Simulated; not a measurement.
## Ga_Al (0) in a 54-atom cell of AlN (F-43m)

Wanted: the geometry of Ga_Al at charge 0 in AlN (F-43m), and the states that it brings. We take a cell of 54 host atoms with 1 Al taken out and 1 Ga put in.

Main program and level: unnamed code; plane-wave PAW DFT, r2SCAN; relaxation and single points of a defect supercell.

## Step 1: The starting structure

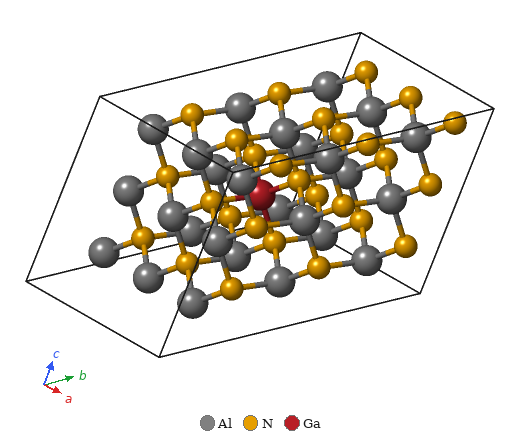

The starting structure, seen slightly off an axis (aluminium grey, nitrogen orange, gallium red).

The cell holds 54 atoms: 26 Al, 27 N and 1 Ga. Cell: a = 9.269 Å, b = 9.269 Å, c = 9.269 Å, α = 60.0°, β = 60.0°, γ = 60.0°. It derives from AlN (space group F-43m). Nearest the centre at fractional (0.333, 0.667, 0.667): Ga35 at 0.00 Å, N34 at 1.89 Å, N30 at 1.89 Å, N18 at 1.89 Å, N36 at 1.89 Å, Al23 at 3.09 Å, Al31 at 3.09 Å, Al5 at 3.09 Å.

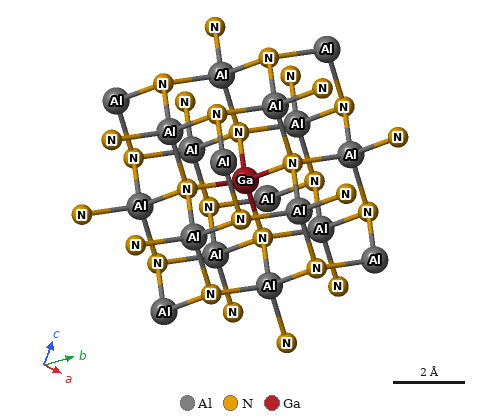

The atoms within 5 Å of the centre.

Coordinates:

```xyz
54
Lattice="0.0000 6.5542 6.5542 6.5542 0.0000 6.5542 6.5542 6.5542 0.0000" Properties=species:S:1:pos:R:3 pbc="T T T"
Al    0.0000    0.0000    0.0000
N     1.0924    1.0924    1.0924
Al    2.1847    2.1847    0.0000
N     3.2771    3.2771    1.0924
Al    4.3695    4.3695    0.0000
N     5.4618    5.4618    1.0924
Al    2.1847    0.0000    2.1847
N     3.2771    1.0924    3.2771
Al    4.3695    2.1847    2.1847
N     5.4618    3.2771    3.2771
Al    6.5542    4.3695    2.1847
N     7.6466    5.4618    3.2771
Al    4.3695    0.0000    4.3695
N     5.4618    1.0924    5.4618
Al    6.5542    2.1847    4.3695
N     7.6466    3.2771    5.4618
Al    8.7389    4.3695    4.3695
N     9.8313    5.4618    5.4618
Al    0.0000    2.1847    2.1847
N     1.0924    3.2771    3.2771
Al    2.1847    4.3695    2.1847
N     3.2771    5.4618    3.2771
Al    4.3695    6.5542    2.1847
N     5.4618    7.6466    3.2771
Al    2.1847    2.1847    4.3695
N     3.2771    3.2771    5.4618
Al    4.3695    4.3695    4.3695
N     5.4618    5.4618    5.4618
Al    6.5542    6.5542    4.3695
N     7.6466    7.6466    5.4618
Al    4.3695    2.1847    6.5542
N     5.4618    3.2771    7.6466
Al    6.5542    4.3695    6.5542
N     7.6466    5.4618    7.6466
Ga    8.7389    6.5542    6.5542
N     9.8313    7.6466    7.6466
Al    0.0000    4.3695    4.3695
N     1.0924    5.4618    5.4618
Al    2.1847    6.5542    4.3695
N     3.2771    7.6466    5.4618
Al    4.3695    8.7389    4.3695
N     5.4618    9.8313    5.4618
Al    2.1847    4.3695    6.5542
N     3.2771    5.4618    7.6466
Al    4.3695    6.5542    6.5542
N     5.4618    7.6466    7.6466
Al    6.5542    8.7389    6.5542
N     7.6466    9.8313    7.6466
Al    4.3695    4.3695    8.7389
N     5.4618    5.4618    9.8313
Al    6.5542    6.5542    8.7389
N     7.6466    7.6466    9.8313
Al    8.7389    8.7389    8.7389
N     9.8313    9.8313    9.8313
```

Known beforehand: the electronic dielectric constant, 4.64, and the static one, 8.51, computed on the host (DFPT, PBEsol, on the r2SCAN cell), and a cell off the functional's own equilibrium shifts the ionic part.

The cell's shortest repeat is 9.3 Å.

## Step 2: Geometry, r2SCAN

Each atom starts 0.05 Å or so off its site in a random direction: a symmetric start keeps its symmetry, and would miss off-centre moves and Jahn–Teller distortions. Forces are taken at one point at (¼, ¼, ¼).

The input, q0.relax/input.yaml:

```yaml
crystal:
  lattice:
    - [0.0, 6.55418986, 6.55418986]
    - [6.55418986, 0.0, 6.55418986]
    - [6.55418986, 6.55418986, 0.0]
  atoms:
    - { symbol: Al, position: [0.0, 0.0, 0.0] }
    - { symbol: "N", position: [0.08333333, 0.08333333, 0.08333333] }
    - { symbol: Al, position: [0.0, 0.0, 0.33333333] }
    - { symbol: "N", position: [0.08333333, 0.08333333, 0.41666667] }
    - { symbol: Al, position: [0.0, 0.0, 0.66666667] }
    - { symbol: "N", position: [0.08333333, 0.08333333, 0.75] }
    - { symbol: Al, position: [0.0, 0.33333333, 0.0] }
    - { symbol: "N", position: [0.08333333, 0.41666667, 0.08333333] }
    - { symbol: Al, position: [0.0, 0.33333333, 0.33333333] }
    - { symbol: "N", position: [0.08333333, 0.41666667, 0.41666667] }
    - { symbol: Al, position: [0.0, 0.33333333, 0.66666667] }
    - { symbol: "N", position: [0.08333333, 0.41666667, 0.75] }
    - { symbol: Al, position: [0.0, 0.66666667, 0.0] }
    - { symbol: "N", position: [0.08333333, 0.75, 0.08333333] }
    - { symbol: Al, position: [0.0, 0.66666667, 0.33333333] }
    - { symbol: "N", position: [0.08333333, 0.75, 0.41666667] }
    - { symbol: Al, position: [0.0, 0.66666667, 0.66666667] }
    - { symbol: "N", position: [0.08333333, 0.75, 0.75] }
    - { symbol: Al, position: [0.33333333, 0.0, 0.0] }
    - { symbol: "N", position: [0.41666667, 0.08333333, 0.08333333] }
    - { symbol: Al, position: [0.33333333, 0.0, 0.33333333] }
    - { symbol: "N", position: [0.41666667, 0.08333333, 0.41666667] }
    - { symbol: Al, position: [0.33333333, 0.0, 0.66666667] }
    - { symbol: "N", position: [0.41666667, 0.08333333, 0.75] }
    - { symbol: Al, position: [0.33333333, 0.33333333, 0.0] }
    - { symbol: "N", position: [0.41666667, 0.41666667, 0.08333333] }
    - { symbol: Al, position: [0.33333333, 0.33333333, 0.33333333] }
    - { symbol: "N", position: [0.41666667, 0.41666667, 0.41666667] }
    - { symbol: Al, position: [0.33333333, 0.33333333, 0.66666667] }
    - { symbol: "N", position: [0.41666667, 0.41666667, 0.75] }
    - { symbol: Al, position: [0.33333333, 0.66666667, 0.0] }
    - { symbol: "N", position: [0.41666667, 0.75, 0.08333333] }
    - { symbol: Al, position: [0.33333333, 0.66666667, 0.33333333] }
    - { symbol: "N", position: [0.41666667, 0.75, 0.41666667] }
    - { symbol: Ga, position: [0.33333333, 0.66666667, 0.66666667] }
    - { symbol: "N", position: [0.41666667, 0.75, 0.75] }
    - { symbol: Al, position: [0.66666667, 0.0, 0.0] }
    - { symbol: "N", position: [0.75, 0.08333333, 0.08333333] }
    - { symbol: Al, position: [0.66666667, 0.0, 0.33333333] }
    - { symbol: "N", position: [0.75, 0.08333333, 0.41666667] }
    - { symbol: Al, position: [0.66666667, 0.0, 0.66666667] }
    - { symbol: "N", position: [0.75, 0.08333333, 0.75] }
    - { symbol: Al, position: [0.66666667, 0.33333333, 0.0] }
    - { symbol: "N", position: [0.75, 0.41666667, 0.08333333] }
    - { symbol: Al, position: [0.66666667, 0.33333333, 0.33333333] }
    - { symbol: "N", position: [0.75, 0.41666667, 0.41666667] }
    - { symbol: Al, position: [0.66666667, 0.33333333, 0.66666667] }
    - { symbol: "N", position: [0.75, 0.41666667, 0.75] }
    - { symbol: Al, position: [0.66666667, 0.66666667, 0.0] }
    - { symbol: "N", position: [0.75, 0.75, 0.08333333] }
    - { symbol: Al, position: [0.66666667, 0.66666667, 0.33333333] }
    - { symbol: "N", position: [0.75, 0.75, 0.41666667] }
    - { symbol: Al, position: [0.66666667, 0.66666667, 0.66666667] }
    - { symbol: "N", position: [0.75, 0.75, 0.75] }
  host:
    repeats: [3, 3, 3]
    atoms:
      - { symbol: Al, position: [0.0, 0.0, 0.0] }
      - { symbol: "N", position: [0.25, 0.25, 0.25] }
basis:
  ecutwfc: 500
  xc_grid: 2
hamiltonian:
  xc: r2scan
  pseudopotentials: { kind: paw, paw: { folder: soft_1 } }
kpoints:
  mp_grid: { grid: [1, 1, 1], shift: [0.25, 0.25, 0.25] }
scf:
  occupations: { method: fixed }
  max_iter: 60
output:
  forces: true
  charged_corrections:
    epsilon: 4.64
    static_epsilon: 8.51
    defect_position: [0.333333, 0.666667, 0.666667]
relax:
  f_tol: 0.02
  max_steps: 80
  random_displacement: { amplitude: 0.05, seed: 1940 }
checkpoint:
  write: "../q0.relax.run"
  compress: false
  write_wavefunctions: true
  write_every: 100000
```

On the command line:

```
> dft run input.yaml --threads 4 --pin off --max-ram 7536MiB --backend cpu --events-out ev --progress --plain --runs-dir out
```

Numbers of over 12 decimals in the logs are rounded to 6 here.

Output:

```text
[... repeated set-up lines and file paths are left out, and long positions are rounded to six places ...]
Engine: dft, aarch64-unknown-linux-gnu
Pseudopotentials: kind: paw
Pseudopotential: Al, paw, valence charge 3, recommended cutoff 500 eV (meta_gga), soft_1/Al.paw
Pseudopotential: N, paw, valence charge 5, recommended cutoff 500 eV (meta_gga), soft_1/N.paw
Pseudopotential: Ga, paw, valence charge 13, recommended cutoff 500 eV (meta_gga), soft_1/Ga.paw
Functional definition: r2SCAN
  parameter k0 = 0.174
  parameter k1 = 0.065
  parameter a1 = 4.9479
  exchange = r2scan_x(k0 = k0, k1 = k1, a1 = a1)
  correlation = r2scan_c
Crystal: 54 atoms, lattice volume = 563.102 Å³
Basis set: ecut = 500 eV, 14331 PW (Γ), exchange–correlation on 144×144×144 points (8 copies of the dense FFT grid, shifted against one another)
Bands: 167, of which v1, the nominal top of the filled ones, is band 113 counted from 1 (112 counted from 0)
Symmetry: 1 space group operations
k-points: 1
Non-local potential: Al, projectors of the file, l = 0: 2, l = 1: 2, l = 2: 1
Non-local potential: N, projectors of the file, l = 0: 2, l = 1: 2, l = 2: 1
Non-local potential: Ga, projectors of the file, l = 0: 2, l = 1: 2, l = 2: 3, l = 3: 1
PAW form: soft (Blöchl's): semilocal exchange-correlation on the pseudo side does not see the compensation charge
PAW frozen core: Al, regenerated for the run's functional (the file was generated under x = pbe(κ = 0.804, μ = 0.219515), c = pbe(β = 0.066725))
PAW frozen core: N, regenerated for the run's functional (the file was generated under x = pbe(κ = 0.804, μ = 0.219515), c = pbe(β = 0.066725))
PAW frozen core: Ga, regenerated for the run's functional (the file was generated under x = pbe(κ = 0.804, μ = 0.219515), c = pbe(β = 0.066725))
PAW one-centre angular grid: Al, 302 points (default); XC on 160 Gauss nodes
PAW one-centre angular grid: N, 302 points (default); XC on 160 Gauss nodes
PAW one-centre angular grid: Ga, 590 points (default); XC on 160 Gauss nodes
Initial density: superposition of atomic densities (chi_scale 0.1, normalization cell, long waves kept (reshape's long-wave potential 0.19 eV rms))
Initial wavefunctions: pseudopotential atomic-orbital guess
Functional: x = r2scan, c = r2scan; τ floored in thin density (d = 2e-4 eV/Å³)
SCF iter   1: F=—  HF=-28340.553414 eV  |F-HF|=—  |Δ(HF+E_count)|=         —  Δρ=1.37e-1  dr2=1.29e2  dr2_τ=1.48e1  ethr=3.10e-3  ⟨swp⟩=5.0  Hψ=535  notcnv=0  defer=50
preconditioner: auto → Resta (q_TF=auto, 2.343 Å⁻¹)  ε∞=3.2  [insulator: Δε(μ)=5.787 eV  Ē_g=15.726 eV  n_scr=112 (ndim 8)  ℏωp=23.5 eV  f_vac=0.000  ε∞_Penn≈3.2]
SCF iter   2: F=—  HF=-28308.858208 eV  |F-HF|=—  |Δ(HF+E_count)|=    3.17e1  Δρ=4.85e-2  dr2=9.23e0  dr2_τ=2.73e0  ethr=3.10e-3  ⟨swp⟩=4.0  Hψ=365  notcnv=0  defer=50
SCF iter   3: F=—  HF=-28311.252749 eV  |F-HF|=—  |Δ(HF+E_count)|=    2.39e0  Δρ=2.42e-2  dr2=2.15e0  dr2_τ=1.17e-1  ethr=3.10e-3  ⟨swp⟩=3.0  Hψ=214  notcnv=0  defer=50
SCF iter   4: F=—  HF=-28311.504272 eV  |F-HF|=—  |Δ(HF+E_count)|=   2.52e-1  Δρ=2.84e-3  dr2=2.86e-2  dr2_τ=3.14e-3  ethr=9.51e-4  ⟨swp⟩=2.0  Hψ=207  notcnv=0  defer=50
SCF iter   5: F=—  HF=-28311.507155 eV  |F-HF|=—  |Δ(HF+E_count)|=   2.88e-3  Δρ=1.10e-3  dr2=6.49e-3  dr2_τ=9.76e-4  ethr=1.27e-5  ⟨swp⟩=2.0  Hψ=288  notcnv=0  defer=52
SCF iter   6: F=—  HF=-28311.504825 eV  |F-HF|=—  |Δ(HF+E_count)|=   2.33e-3  Δρ=2.74e-4  dr2=4.66e-4  dr2_τ=2.42e-5  ethr=2.87e-6  ⟨swp⟩=2.0  Hψ=232  notcnv=0  defer=52
SCF iter   7: F=—  HF=-28311.504810 eV  |F-HF|=—  |Δ(HF+E_count)|=   1.51e-5  Δρ=9.27e-5  dr2=3.37e-5  dr2_τ=2.79e-6  ethr=2.06e-7  ⟨swp⟩=2.0  Hψ=231  notcnv=0  defer=52
SCF iter   8: F=-28311.504810 eV  HF=-28311.504812 eV  |F-HF|=1.47e-6  |Δ(HF+E_count)|=   2.20e-6  Δρ=2.95e-5  dr2=4.25e-6  dr2_τ=4.20e-7  ethr=4.42e-9  ⟨swp⟩=4.0  Hψ=483  notcnv=0
SCF 1 converged in 8 iterations: F = -28311.504810 eV  dr2 = 4.25e-6
  greatest PAW one-centre occupation: 0.994 electrons in one spin orbital (limit 2), on the Ga atom at site 34 (counted from 0), in its partial waves of l = 2
relax step   1: F+E_penalty+E_count = -28311.50481038 eV  Δ(F+E_penalty+E_count) = +0.000e0 eV  max|allowed force component| = 2.514e0 eV/Å  Δτ_max = 0.0000 Å  (8 SCF iters, dr2 threshold 1.00e-5 eV, accepted)
[... the SCF cycles and remarks between the steps are left out from here to the last step ...]
relax step   2: F+E_penalty+E_count = -28312.79959414 eV  Δ(F+E_penalty+E_count) = -1.295e0 eV  max|allowed force component| = 1.205e0 eV/Å  Δτ_max = 0.0589 Å  (6 SCF iters, dr2 threshold 1.00e-4 eV, accepted)
relax step   3: F+E_penalty+E_count = -28313.30986948 eV  Δ(F+E_penalty+E_count) = -5.103e-1 eV  max|allowed force component| = 6.047e-2 eV/Å  Δτ_max = 0.0452 Å  (5 SCF iters, dr2 threshold 9.07e-5 eV, accepted)
relax step   4: F+E_penalty+E_count = -28313.30925882 eV  Δ(F+E_penalty+E_count) = +6.107e-4 eV  max|allowed force component| = 5.198e-2 eV/Å  Δτ_max = 0.0122 Å  (6 SCF iters, rejected (line search))
SCF iter   1: F=—  HF=-28313.311284 eV  |F-HF|=—  |Δ(HF+E_count)|=         —  Δρ=6.93e-4  dr2=1.55e-3  dr2_τ=3.64e-3  ethr=6.29e-6  ⟨swp⟩=5.0  Hψ=336  notcnv=0  defer=52
SCF iter   2: F=—  HF=-28313.311131 eV  |F-HF|=—  |Δ(HF+E_count)|=   1.53e-4  Δρ=3.43e-4  dr2=3.94e-4  dr2_τ=9.50e-6  ethr=6.84e-7  ⟨swp⟩=2.0  Hψ=285  notcnv=0  defer=51
SCF iter   3: F=—  HF=-28313.311065 eV  |F-HF|=—  |Δ(HF+E_count)|=   6.67e-5  Δρ=8.17e-5  dr2=3.17e-5  dr2_τ=6.90e-6  ethr=1.74e-7  ⟨swp⟩=2.0  Hψ=227  notcnv=0  defer=50
SCF iter   4: F=—  HF=-28313.310853 eV  |F-HF|=—  |Δ(HF+E_count)|=   2.12e-4  Δρ=2.66e-5  dr2=2.86e-6  dr2_τ=3.25e-7  ethr=1.40e-8  ⟨swp⟩=2.0  Hψ=229  notcnv=0  defer=50
SCF iter   5: F=—  HF=-28313.310854 eV  |F-HF|=—  |Δ(HF+E_count)|=   9.02e-7  Δρ=7.66e-6  dr2=3.31e-7  dr2_τ=2.42e-8  ethr=1.27e-9  ⟨swp⟩=2.0  Hψ=226  notcnv=0  defer=50
SCF iter   6: F=-28313.310854 eV  HF=-28313.310854 eV  |F-HF|=2.73e-8  |Δ(HF+E_count)|=   3.33e-8  Δρ=2.53e-6  dr2=3.33e-8  dr2_τ=2.98e-9  ethr=4.42e-11  ⟨swp⟩=4.0  Hψ=483  notcnv=0
SCF 5 converged in 6 iterations: F = -28313.310854 eV  dr2 = 3.33e-8
relax step   5: F+E_penalty+E_count = -28313.31085379 eV  Δ(F+E_penalty+E_count) = -9.843e-4 eV  max|allowed force component| = 1.615e-2 eV/Å  Δτ_max = 0.0049 Å  (6 SCF iters, accepted)
NSCF: frozen V_eff on 1 k-points
the band table was solved once a step of the walk had ended and its energy, with any forces and stress, was formed, with the checks that follow a solve (975 applications of the Hamiltonian). They found nothing against the state; [...]
iter 1 solved again at ethr=1.48e-11 eV; its pass at ethr=3.10e-3 eV (dr2=3.34e-8 eV) is discarded
SCF iter   1: F=—  HF=-28313.310854 eV  |F-HF|=—  |Δ(HF+E_count)|=         —  Δρ=2.53e-6  dr2=3.32e-8  dr2_τ=2.98e-9  ethr=1.48e-11  ⟨swp⟩=1.0  Hψ=467  notcnv=0
SCF iter   2: F=-28313.310854 eV  HF=-28313.310854 eV  |F-HF|=1.51e-9  |Δ(HF+E_count)|=   8.06e-9  Δρ=9.97e-7  dr2=5.80e-9  dr2_τ=4.83e-10  ethr=1.47e-11  ⟨swp⟩=3.0  Hψ=396  notcnv=0
SCF 6 converged in 2 iterations: F = -28313.310854 eV  dr2 = 5.80e-9
NSCF: frozen V_eff on 1 k-points
the band table was solved once a step of the walk had ended and its energy, with any forces and stress, was formed, with the checks that follow a solve (654 applications of the Hamiltonian). They found nothing against the state; [...]
SCF converged after 2 iterations
Free energy (F): -28313.310854 eV
Harris-Foulkes:  -28313.310854 eV  (|F-HF|=1.51e-9)
Internal energy: -28313.310854 eV  (E = F + TS)
E sigma→0 (E₀):  -28313.310854 eV
Fermi energy:    6.855158 eV
--- Per-component energies (eV) ---
  E_band       = 280.731777
  E_kinetic    = 4353.696617
  E_local      = -7712.940267  (includes V_loc(G=0)·N_el)
  E_nonlocal   = 1079.359345
  E_hartree    = 3344.814721
  E_xc         = -2620.591024
  E_vxc        = -3205.867084  (∫ρ·V_xc dr)
  E_paw        = -17872.628453  (= ΣΔE_a)
  E_vpaw       = -1094.080544  (= ΣTr[D̂ρ^β])
  E_aug_tail   = -0.000198  (compensation charges beyond the density's cutoff)
  E_vtau       = 170.935442  (kinetic-family band-sum trace: ∫τ·v_τ [+ j·A + Jᵃ·Aᵃ] dr)
  E_ewald      = -8882.007470
  E_core_change = -3.014126  (= ΣΔE_core)
  E_smearing   = -0.000000  (= −TS)
  E_closure    = -0.000000  (closes the sum)
  Σ components = -28313.310854   (vs F -28313.310854, Δ=0.00e0)
--- Forces (eV/Å), atoms counted from 1 ---
  atom   1  Al     0.00097278     0.00387693    -0.00054790
  atom   2  N      0.00261473    -0.00348228    -0.00357421
  [... 2 atoms left out ...]
  atom   5  Al    -0.00608952     0.00122225    -0.00723870
  [... 7 atoms left out ...]
  atom  13  Al    -0.00225121    -0.00757520     0.00257342
  [... 4 atoms left out ...]
  atom  18  N     -0.00190362     0.00134212     0.00071886
  [... 4 atoms left out ...]
  atom  23  Al    -0.01102551     0.00630360    -0.00966995
  [... 6 atoms left out ...]
  atom  30  N      0.00049579    -0.00155105     0.00230014
  atom  31  Al     0.00046299     0.00515556     0.01217072
  [... 2 atoms left out ...]
  atom  34  N      0.00057090    -0.00295656     0.00255814
  atom  35  Ga    -0.00327908    -0.01306728    -0.01157846
  atom  36  N      0.00350838     0.00024433     0.00999307
  [... 16 atoms left out ...]
  atom  53  Al     0.01170777    -0.00393429    -0.00513076
  [... 1 atom left out ...]
  max |Σ_I F_I| component: 6.37e-3 eV/Å
--- Band table (eV) ---
  k-point 0: bands = ["-8.8222", "-8.0966", "-7.7414", "-7.7407", [... 159 left out ...] "17.9522", "17.9553", "18.7366", "18.9057"]
--- Relaxed structure (5 steps of the walk, 4 accepted, 0 SCFs on fresh bases) ---
  F+E_penalty+E_count = -28313.31085379 eV   max|allowed force component| = 1.615e-2 eV/Å
  atoms:
    - { symbol: Al, position: [-0.000534, -0.000137, 9.31181580452447e-5] }
    - { symbol: N, position: [0.082994, 0.083424, 0.083708] }
    [... 2 atoms left out ...]
    - { symbol: Al, position: [-0.001315, 0.000722, 0.666762] }
    [... 7 atoms left out ...]
    - { symbol: Al, position: [-0.001324, 0.666451, 0.001023] }
    [... 4 atoms left out ...]
    - { symbol: N, position: [0.076642, 0.752089, 0.752391] }
    [... 4 atoms left out ...]
    - { symbol: Al, position: [0.332694, 0.001067, 0.666806] }
    [... 6 atoms left out ...]
    - { symbol: N, position: [0.418320, 0.410375, 0.752420] }
    - { symbol: Al, position: [0.332670, 0.666513, 0.001286] }
    [... 2 atoms left out ...]
    - { symbol: N, position: [0.418278, 0.752104, 0.410730] }
    - { symbol: Ga, position: [0.333118, 0.666795, 0.667128] }
    - { symbol: N, position: [0.418690, 0.752503, 0.752813] }
    [... 16 atoms left out ...]
    - { symbol: Al, position: [0.667226, 0.666515, 0.666786] }
    [... 1 atom left out ...]
```

The job ended after 37 s (4 threads of Arm Neoverse V2, shared host; peak memory 1.2 GiB; 2.3 min of CPU time).

Relaxation path:

| step | energy less that of the first step (eV) | largest force component (eV/Å) |
| --- | --- | --- |
| 1 | 0.0000 | 2.5137 |
| 2 | -1.2948 | 1.2049 |
| 3 | -1.8051 | 0.0605 |
| 4 | -1.8044 | 0.0520 |
| 5 | -1.8060 | 0.0161 |

Relaxation step 4 was tried and not accepted.

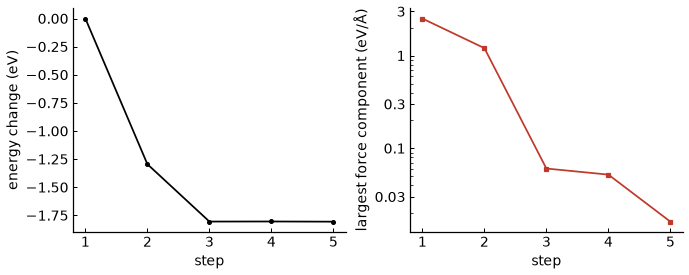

Energy and largest force along the relaxation.

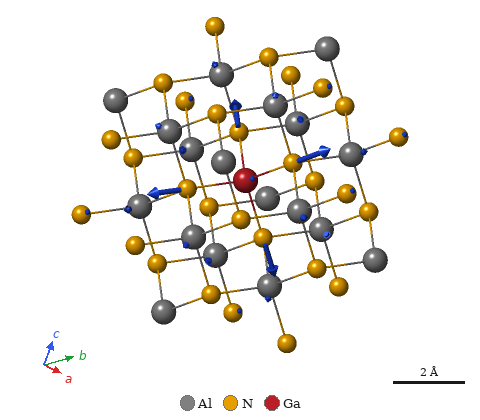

Displacements in the relaxation from the typed sites near the centre, exaggerated, the mean shift taken out; the longest in the cell stands for 0.06 Å.

The atoms that moved most (Å, from the sites as typed, ahead of the random displacement, the mean shift of all atoms taken out):

| atom | dx | dy | dz | length |
| --- | --- | --- | --- | --- |
| N36 | 0.033 | 0.033 | 0.033 | 0.057 |
| N30 | -0.027 | 0.028 | -0.027 | 0.048 |
| N34 | -0.027 | -0.027 | 0.027 | 0.047 |
| N18 | 0.027 | -0.027 | -0.027 | 0.047 |
| Al33 | -0.006 | -0.007 | -0.004 | 0.010 |
| Al29 | -0.007 | -0.003 | -0.007 | 0.010 |
| Al17 | -0.004 | -0.006 | -0.006 | 0.010 |
| Al23 | 0.006 | -0.002 | 0.006 | 0.008 |

The largest force component ends at 0.0161 eV/Å, within the tolerance of 0.02 eV/Å. The energy fell by 1.81 eV, counted from the randomly displaced start.

Neighbours of Ga35 at the end:

| atom | distance (Å) |
| --- | --- |
| N34 | 1.940 |
| N30 | 1.941 |
| N18 | 1.941 |
| N36 | 1.945 |
| Al31 | 3.094 |
| Al53 | 3.094 |
| Al23 | 3.095 |
| Al51 | 3.097 |
| Al47 | 3.097 |
| Al25 | 3.097 |
| Al13 | 3.097 |
| Al5 | 3.098 |
| Al21 | 3.098 |
| Al29 | 3.102 |
| Al33 | 3.102 |
| Al17 | 3.102 |

(Part 1 of 2 ends here.)

[Logs are printed without paths, hosts, clocks, repeated set-up lines and the standing remarks that a program may print on its own settings, such as how far it seeks lower states.]

[Hosts, paths, dates, database ids (printed as entryN), source tags and the programs' standing remarks are cut or masked in the printed files.]

[A defect's name tells the site on which it was built; relaxed atoms can leave that site.]

[For some hosts the program warned that the k-mesh of the response run may be too coarse for force constants and the static dielectric constant; such warnings are not shown here.]
